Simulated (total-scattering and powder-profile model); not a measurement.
# MnS: G(r) from the crystal structure

Browneite (MnS), cubic, space group F4̄3m (No. 216), with a = 5.600 Å. The reduced pair distribution function G(r) below was computed from this structure for X-rays, with data up to Q = 20 Å⁻¹.

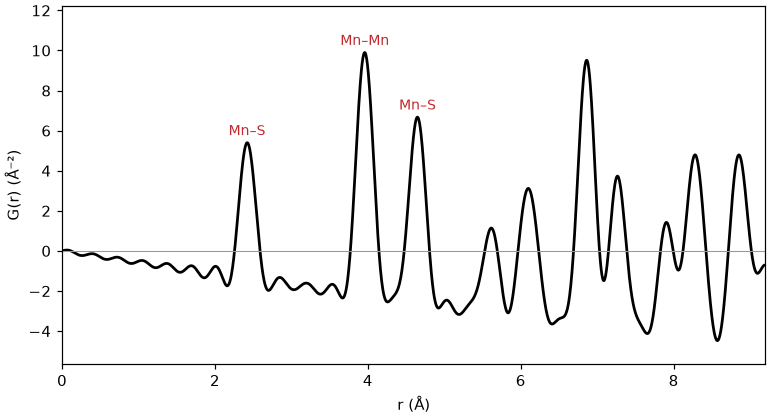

The first peak, at 2.42 Å, comes from Mn–S pairs: in the structure Mn has four S neighbours at 2.42 Å. Next come Mn–Mn pairs at 3.96 Å and S–S pairs at 3.96 Å. Below the first distance there are no pairs, so G(r) falls along −4πρ₀r, here with ρ₀ = 0.046 atoms/Å³; the ripples on that line and between the peaks come from the cut at Q = 20 Å⁻¹. With X-rays a pair counts by the product of its electrons: Mn–Mn weighs 2.4 times as much as S–S.
